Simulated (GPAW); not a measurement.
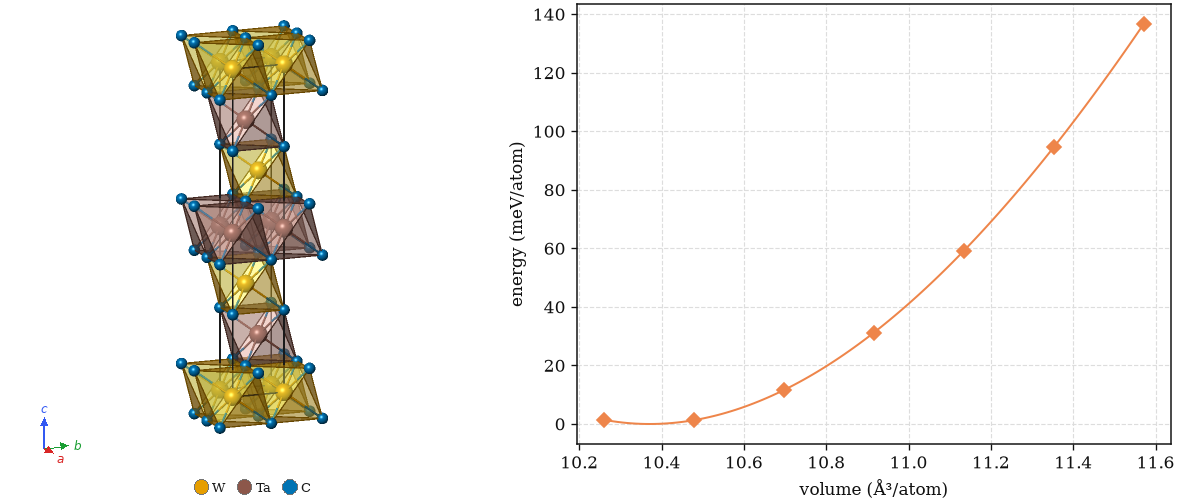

Computed with GPAW 26.7.0: PAW DFT in plane waves, on a grid or in atomic orbitals, no spin polarisation; energies at scaled volumes of the given cell, shape and fractions fixed, counted from the fit's minimum, third-order Birch-Murnaghan fit. Level: LDA.

- k mesh: 7×7×7
- occupations: Fermi–Dirac
- smearing width: 0.05 eV
- potentials: GPAW PAW data sets (gpaw data 1.2.1)
- wave cutoff: 800 eV
- program settings: basis pw

Structure:
```
CELL_PARAMETERS angstrom
1.57186 0.90751 5.10162
-1.57186 0.90751 5.10162
0.00000 -1.81502 5.10162
ATOMIC_POSITIONS crystal
W 0.00000 0.00000 0.00000
Ta 0.50000 0.50000 0.50000
C 0.25093 0.25093 0.25093
C 0.74907 0.74907 0.74907
```

Figure. Energy against volume for TaWC₂, space group R-3m (No. 166). The conventional cell is drawn beside the plot.

A third-order Birch–Murnaghan fit gives V0 = 10.37 Å³/atom, B0 = 383 GPa and B′ = 4.3. The energy is 1 meV/atom at volume 10.26 Å³/atom and 137 meV/atom at 11.57 Å³/atom; the lowest computed point is at volume 10.48 Å³/atom (1 meV/atom), in a single well.

Keep in mind: shape and atomic fractions are frozen while scaling, which makes layered, chain and framework solids too stiff.

Run time: the LDA equation of state behind this (4 atoms in its input) needed 4.5 min (wall time) on 4 MPI ranks of Arm Neoverse V2. The host was shared with other jobs.
